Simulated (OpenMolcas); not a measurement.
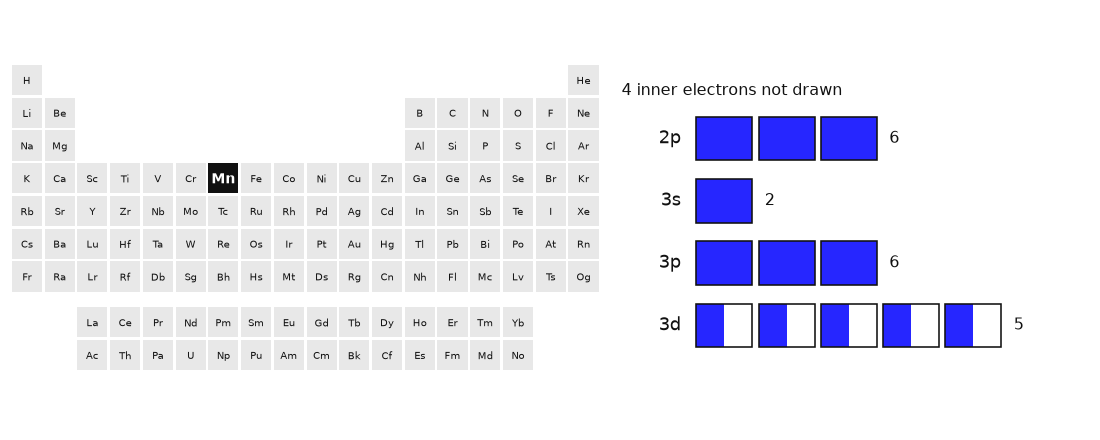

Left, the place of manganese in the periodic table; right, the outer shells of the leading configuration of the lowest level: a box for each of the 2l + 1 orbitals, shaded by the share of the shell that is filled, with the electron count at the right.

# Run report: Mn²⁺, multiconfigurational calculation (part 1 of 2)

Mn²⁺, among 5 point charges of −2 e at 2.03 Å, trigonal bipyramid (D3h), axial distortion 1.07, whose field is part of the energies. Computed at this level: state-averaged CASSCF, active space 5 electrons in the shell 3d, basis ANO-RCC-VTZP, DKH2 scalar Hamiltonian, spin-orbit coupling by RASSI with atomic mean-field integrals (OpenMolcas).

**Input file**
```
&GATEWAY
Coord
1

Mn 0.0 0.0 0.0
Basis=ANO-RCC-VTZP
Group=NoSym
NoMove
AngMom=0.0 0.0 0.0
AMFI
XField
5 Angstrom 0
2.030000 0.000000 0.000000 -2.000000
-1.015000 1.758032 0.000000 -2.000000
-1.015000 -1.758032 0.000000 -2.000000
0.000000 0.000000 2.172100 -2.000000
0.000000 0.000000 -2.172100 -2.000000
&SEWARD
&RASSCF
FileOrb=start.orb
Symmetry=1
Spin=6
nActEl=5 0 0
Inactive=9
Ras2=5
CIRoot=1 1 1
SDav=1
CIMx=300
Iter=120 100
PrWF=0.3
OrbListing=Nothing
MaxOrb=0
>>> COPY $Project.JobIph JOB001
&RASSCF
FileOrb=start.orb
Symmetry=1
Spin=4
nActEl=5 0 0
Inactive=9
Ras2=5
CIRoot=24 24 1
SDav=24
CIMx=300
Iter=120 100
PrWF=0.3
OrbListing=Nothing
MaxOrb=0
>>> COPY $Project.JobIph JOB002
&RASSCF
FileOrb=start.orb
Symmetry=1
Spin=2
nActEl=5 0 0
Inactive=9
Ras2=5
CIRoot=75 75 1
SDav=75
CIMx=300
Iter=120 100
PrWF=0.3
OrbListing=Nothing
MaxOrb=0
>>> COPY $Project.JobIph JOB003
&RASSI
NrOfJobIphs=3 1 24 75
1
1 2 3 4 5 6 7 8 9 10 11 12 13 14 15 16 17 18 19 20 21 22 23 24
1 2 3 4 5 6 7 8 9 10 11 12 13 14 15 16 17 18 19 20 21 22 23 24 25 26 27
28 29 30 31 32 33 34 35 36 37 38 39 40 41 42 43 44 45 46 47 48 49 50 51
52 53 54 55 56 57 58 59 60 61 62 63 64 65 66 67 68 69 70 71 72 73 74 75
IphNames
JOB001
JOB002
JOB003
EJob
SpinOrbit
DIPRint=1.0
SOCoupling=1000.0
Subsets=2
Property=9
'ANGMOM' 1 'ANGMOM' 2 'ANGMOM' 3 'MLTPL  1' 1 'MLTPL  1' 2 'MLTPL  1' 3
'AMFI' 1 'AMFI' 2 'AMFI' 3
SOProperty=3
'ANGMOM' 1 'ANGMOM' 2 'ANGMOM' 3
```

The file start.orb holds starting orbitals from an earlier step. A driver script formed the levels outside the program, from RASSI's spin-orbit matrix and the active-space energies, averaged over the components of each term or state.

Launched with:
```bash
OMP_NUM_THREADS=1 MOLCAS_MEM=1689 MOLCAS_PROJECT=a pymolcas a.inp > a.log  # once for each step of the input, in one work folder
```

**Output (extracts)**
```
--- SEWARD ---
Basis set label: MN.ANO-RCC...6S5P3D2F1G.

      Electronic valence basis set:
      ------------------
      Associated Effective Charge  25.000000 au
      Associated Actual Charge     25.000000 au
      Nuclear Model: Point charge

      Shell  nPrim  nBasis  Cartesian Spherical Contaminant
         s      21       6        X
         p      15       5        X
         d      10       3                 X
         f       6       2                 X
         g       4       1                 X
                  Relativistic Douglas-Kroll-Hess integrals:
                    - DKH order of Hamiltonian: 2
                    - DKH order of Properties : 0
                  Atomic mean-field integrals
--- RASSCF ---
Wave function specifications:
      -----------------------------

      Number of closed shell electrons          18
      Number of electrons in active shells       5
      Max number of holes in RAS1 space          0
      Max nr of electrons in RAS3 space          0
      Number of inactive orbitals                9
      Number of active orbitals                  5
      Number of secondary orbitals              45
      Spin quantum number                      2.5
      State symmetry                             1
Orbital specifications:
      -----------------------

      Symmetry species                           1
                                                 a
      Frozen orbitals                            0
      Inactive orbitals                          9
      Active orbitals                            5
      RAS1 orbitals                              0
      RAS2 orbitals                              5
      RAS3 orbitals                              0
      Secondary orbitals                        45
      Deleted orbitals                           0
      Number of basis functions                 59
      Number of CSFs                             1
      Number of root(s) required                 1
      Iter CI   SX   CI       RASSCF       Energy    max ROT     max BLB   max BLB  Level Ln srch  Step   QN
          iter iter root      energy       change     param      element    value   shift minimum  type update
 Nr of preliminary CI iterations:   1
      Total energies have been shifted. Add                -1000.00 au
        1   1   15    1  -161.65955170    0.00E+00  -8.97E-02   12  29 1  1.24E-01*  0.31   0.00    SX    NO
        2   1   15    1  -161.68953605   -3.00E-02*  2.67E-02    8  22 1  8.89E-02*  0.42   0.00    SX    NO
        3   1   15    1  -161.69390381   -4.37E-03* -1.20E-02    9  23 1 -3.64E-02*  0.37   0.00    SX    NO
        4   1   15    1  -161.69487399   -9.70E-04* -6.36E-03    8  22 1  2.08E-02*  0.39   0.00    SX    NO
        5   1   13    1  -161.69513260   -2.59E-04*  1.99E-03    9  23 1 -1.08E-02*  0.38   0.68    QN   YES
        6   1   10    1  -161.69522089   -8.83E-05* -1.15E-03   14  18 1  7.37E-04*  0.38   1.08    QN   YES
        7   1   11    1  -161.69522505   -4.16E-06* -6.36E-04   14  18 1  2.92E-04*  0.38   1.55    LS   YES
        8   1   10    1  -161.69522565   -6.05E-07*  1.51E-04    7  21 1  4.28E-04*  0.38   1.00    QN   YES
        9   1    9    1  -161.69522586   -2.10E-07* -6.96E-05   12  29 1 -5.24E-05   0.38   1.17    QN   YES
       10   1    7    1  -161.69522587   -9.84E-09  -3.34E-05    9  23 1 -1.37E-05   0.38   1.24    QN   YES
      Convergence after 10 iterations
       11   1    7    1  -161.69522588   -1.23E-09  -3.34E-05    9  23 1 -6.69E-06   0.38   1.24    QN   YES
      Natural orbitals and occupation numbers for root  1
      sym 1:   1.000000   1.000000   1.000000   1.000000   1.000000
::    RASSCF root number  1 Total energy:  -1161.69522588
--- RASSCF ---
Wave function specifications:
      -----------------------------

      Number of closed shell electrons          18
      Number of electrons in active shells       5
      Max number of holes in RAS1 space          0
      Max nr of electrons in RAS3 space          0
      Number of inactive orbitals                9
      Number of active orbitals                  5
      Number of secondary orbitals              45
      Spin quantum number                      1.5
      State symmetry                             1
Orbital specifications:
      -----------------------

      Symmetry species                           1
                                                 a
      Frozen orbitals                            0
      Inactive orbitals                          9
      Active orbitals                            5
      RAS1 orbitals                              0
      RAS2 orbitals                              5
      RAS3 orbitals                              0
      Secondary orbitals                        45
      Deleted orbitals                           0
      Number of basis functions                 59
      Number of CSFs                            24
      Number of root(s) required                24
      Iter CI   SX   CI       RASSCF       Energy    max ROT     max BLB   max BLB  Level Ln srch  Step   QN
          iter iter root      energy       change     param      element    value   shift minimum  type update
 Nr of preliminary CI iterations:   1
      Total energies have been shifted. Add                -1000.00 au
        1   1   14    0  -161.51030060    0.00E+00   1.93E-02   11  28 1 -2.20E-02*  0.38   0.00    SX    NO
        2   1   13    0  -161.51207138   -1.77E-03* -2.41E-03    8  21 1 -2.41E-02*  0.35   0.00    SX    NO
        3   1   13    0  -161.51231324   -2.42E-04*  3.69E-03    9  23 1  6.47E-03*  0.36   0.00    SX    NO
        4   1   13    0  -161.51236772   -5.45E-05* -1.46E-03    8  21 1 -5.92E-03*  0.35   0.00    SX    NO
        5   1   12    0  -161.51238296   -1.52E-05* -6.60E-04    9  23 1  2.64E-03*  0.36   0.66    QN   YES
        6   1   11    0  -161.51238957   -6.61E-06* -3.15E-04   14  18 1  1.62E-04*  0.35   1.06    QN   YES
        7   1   10    0  -161.51238982   -2.47E-07* -1.98E-04    8  21 1 -7.77E-05   0.35   1.63    LS   YES
        8   1    9    0  -161.51238986   -4.32E-08* -8.01E-05    9  23 1 -9.11E-05   0.35   1.00    QN   YES
        9   1    8    0  -161.51238988   -1.58E-08*  4.66E-05   13  30 1  1.52E-05   0.35   1.24    QN   YES
       10   1    6    0  -161.51238988   -1.41E-09  -2.17E-05    8  21 1  7.58E-06   0.35   1.25    QN   YES
      Convergence after 10 iterations
       11   1    6    0  -161.51238988   -1.96E-10  -2.17E-05   11  28 1 -2.16E-06   0.35   1.25    QN   YES
      Natural orbitals and occupation numbers for root  1
      sym 1:   0.939430   1.711308   0.286626   1.060570   1.002066
      Natural orbitals and occupation numbers for root  2
      sym 1:   0.939430   1.060570   0.286626   1.711308   1.002066
      Natural orbitals and occupation numbers for root  3
      sym 1:   1.000000   1.000000   0.862025   1.000000   1.137975
::    RASSCF root number  1 Total energy:  -1161.55701395
::    RASSCF root number  2 Total energy:  -1161.55701395
::    RASSCF root number  3 Total energy:  -1161.55203941
::    RASSCF root number  4 Total energy:  -1161.55203941
::    RASSCF root number  5 Total energy:  -1161.55182619
::    RASSCF root number  6 Total energy:  -1161.55132736
::    RASSCF root number  7 Total energy:  -1161.55132736
::    RASSCF root number  8 Total energy:  -1161.55121820
::    RASSCF root number  9 Total energy:  -1161.54970548
::    RASSCF root number 10 Total energy:  -1161.52954503
::    RASSCF root number 11 Total energy:  -1161.52475078
::    RASSCF root number 12 Total energy:  -1161.52475078
::    RASSCF root number 13 Total energy:  -1161.51784341
::    RASSCF root number 14 Total energy:  -1161.51784341
::    RASSCF root number 15 Total energy:  -1161.51546344
::    RASSCF root number 16 Total energy:  -1161.51429858
::    RASSCF root number 17 Total energy:  -1161.51429858
::    RASSCF root number 18 Total energy:  -1161.45599376
::    RASSCF root number 19 Total energy:  -1161.45577803
::    RASSCF root number 20 Total energy:  -1161.45531909
::    RASSCF root number 21 Total energy:  -1161.45189788
::    RASSCF root number 22 Total energy:  -1161.45189788
::    RASSCF root number 23 Total energy:  -1161.44708253
::    RASSCF root number 24 Total energy:  -1161.44708253
--- RASSCF ---
Wave function specifications:
      -----------------------------

      Number of closed shell electrons          18
      Number of electrons in active shells       5
      Max number of holes in RAS1 space          0
      Max nr of electrons in RAS3 space          0
      Number of inactive orbitals                9
      Number of active orbitals                  5
      Number of secondary orbitals              45
      Spin quantum number                      0.5
      State symmetry                             1
Orbital specifications:
      -----------------------

      Symmetry species                           1
                                                 a
      Frozen orbitals                            0
      Inactive orbitals                          9
      Active orbitals                            5
      RAS1 orbitals                              0
      RAS2 orbitals                              5
      RAS3 orbitals                              0
      Secondary orbitals                        45
      Deleted orbitals                           0
      Number of basis functions                 59
      Number of CSFs                            75
      Number of root(s) required                75
      Iter CI   SX   CI       RASSCF       Energy    max ROT     max BLB   max BLB  Level Ln srch  Step   QN
          iter iter root      energy       change     param      element    value   shift minimum  type update
 Nr of preliminary CI iterations:   1
      Total energies have been shifted. Add                -1000.00 au
        1   1   13    0  -161.40398683    0.00E+00   1.21E-02   12  29 1 -1.32E-02*  0.35   0.00    SX    NO
        2   1   13    0  -161.40467156   -6.85E-04* -2.04E-03    8  21 1 -1.55E-02*  0.33   0.00    SX    NO
        3   1   13    0  -161.40477386   -1.02E-04* -2.59E-03    9  23 1  4.80E-03*  0.34   0.00    SX    NO
        4   1   13    0  -161.40480083   -2.70E-05*  1.02E-03    8  21 1 -4.32E-03*  0.33   0.00    SX    NO
        5   1   12    0  -161.40480977   -8.94E-06* -7.53E-04    9  23 1  2.12E-03*  0.34   0.66    QN   YES
        6   1   10    0  -161.40481430   -4.53E-06*  9.15E-04   12  15 1  1.71E-04*  0.34   1.13    QN   YES
        7   1    9    0  -161.40481483   -5.39E-07*  9.18E-04    7  22 1 -1.13E-04*  0.34   2.01    LS   YES
        8   1   11    0  -161.40481502   -1.82E-07* -4.07E-04    9  23 1 -2.56E-04*  0.34   1.00    QN   YES
        9   1    9    0  -161.40481515   -1.33E-07* -2.33E-04   10  27 1  5.68E-05   0.34   1.57    LS   YES
       10   1    9    0  -161.40481517   -2.02E-08*  7.85E-05    7  22 1  7.90E-05   0.34   1.00    QN   YES
       11   1    9    0  -161.40481518   -1.31E-08*  7.07E-05    7  22 1  3.15E-05   0.34   1.89    QN   YES
       12   1    5    0  -161.40481519   -3.97E-09   2.11E-06    9  23 1 -3.60E-06   0.34   1.01    QN   YES
      Convergence after 12 iterations
       13   1    5    0  -161.40481519   -2.75E-11   2.11E-06    9  23 1 -1.20E-06   0.34   1.01    QN   YES
      Natural orbitals and occupation numbers for root  1
      sym 1:   0.994274   1.305634   0.389781   1.304665   1.005646
      Natural orbitals and occupation numbers for root  2
      sym 1:   1.005646   1.305634   0.389781   1.304665   0.994274
      Natural orbitals and occupation numbers for root  3
      sym 1:   1.380767   1.028996   0.479896   1.372151   0.738189
::    RASSCF root number  1 Total energy:  -1161.49513243
::    RASSCF root number  2 Total energy:  -1161.49513243
::    RASSCF root number  3 Total energy:  -1161.49490225
::    RASSCF root number  4 Total energy:  -1161.49490224
::    RASSCF root number  5 Total energy:  -1161.49325714
::    RASSCF root number  6 Total energy:  -1161.49276786
::    RASSCF root number  7 Total energy:  -1161.49276786
::    RASSCF root number  8 Total energy:  -1161.49262776
::    RASSCF root number  9 Total energy:  -1161.49095865
::    RASSCF root number 10 Total energy:  -1161.48996926
::    RASSCF root number 11 Total energy:  -1161.48996523
::    RASSCF root number 12 Total energy:  -1161.48983834
::    RASSCF root number 13 Total energy:  -1161.48983834
::    RASSCF root number 14 Total energy:  -1161.47388623
::    RASSCF root number 15 Total energy:  -1161.47388623
::    RASSCF root number 16 Total energy:  -1161.46757912
::    RASSCF root number 17 Total energy:  -1161.46757912
::    RASSCF root number 18 Total energy:  -1161.46354502
::    RASSCF root number 19 Total energy:  -1161.45930037
::    RASSCF root number 20 Total energy:  -1161.45926830
::    RASSCF root number 21 Total energy:  -1161.45855085
::    RASSCF root number 22 Total energy:  -1161.45790369
::    RASSCF root number 23 Total energy:  -1161.45790369
::    RASSCF root number 24 Total energy:  -1161.45231489
::    RASSCF root number 25 Total energy:  -1161.45231489
::    RASSCF root number 26 Total energy:  -1161.45003602
::    RASSCF root number 27 Total energy:  -1161.45003602
::    RASSCF root number 28 Total energy:  -1161.44604213
::    RASSCF root number 29 Total energy:  -1161.44577483
::    RASSCF root number 30 Total energy:  -1161.44565953
```

(Continued in part 2.) Outcome of the run: converged.

Time and hardware: the OpenMolcas run behind this took 36 s on one thread (processor not recorded).
